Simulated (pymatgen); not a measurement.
# Diffraction lines of YbRu₂Ge₂

YbRu₂Ge₂ is tetragonal, space group I4/mmm (No. 139). The neutron powder pattern was calculated from the crystal structure from 10° to 90° for neutrons of 2.0775 Å (kinematic theory, the nuclei alone scatter, B factors of 0.8 to 0.9 Å²). Lines under 0.5 % of the strongest are left out.

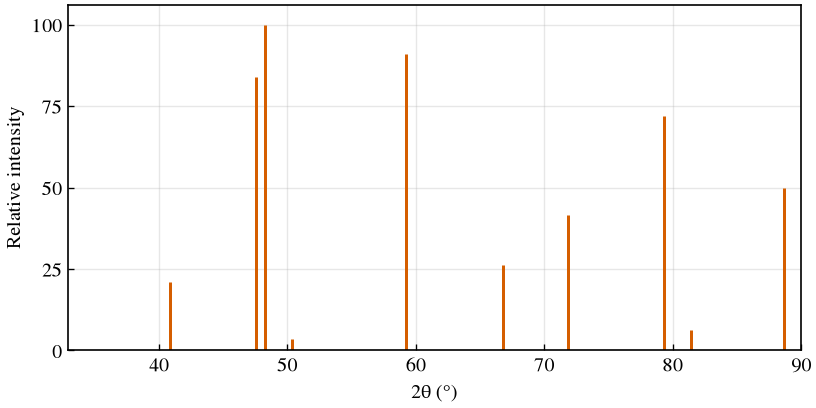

**Where would the line at 71.83° stand with neutrons of 1.15 Å?** The spacing stays at 1.771 Å, so sin θ = 1.15 / (2 × 1.771) = 0.3247 and 2θ = 37.9°.

**(200) stands at 59.25° and (004) at 50.38°. What are a and c of this tetragonal cell?** (200) gives a = d√(h² + k²) = 2.102 × 2.000 = 4.20 Å; (004) gives c = 4d = 4 × 2.441 = 9.76 Å.

**Which spacing of lattice planes gives the strongest line?** d = λ / (2 sin θ) = 2.0775 / (2 × sin 24.155°) = 2.538 Å; the planes are (112).

The run (pymatgen, neutron powder pattern, YbGe2Ru2) took 1.5 s on 1 thread of Arm Neoverse V1, shared host.
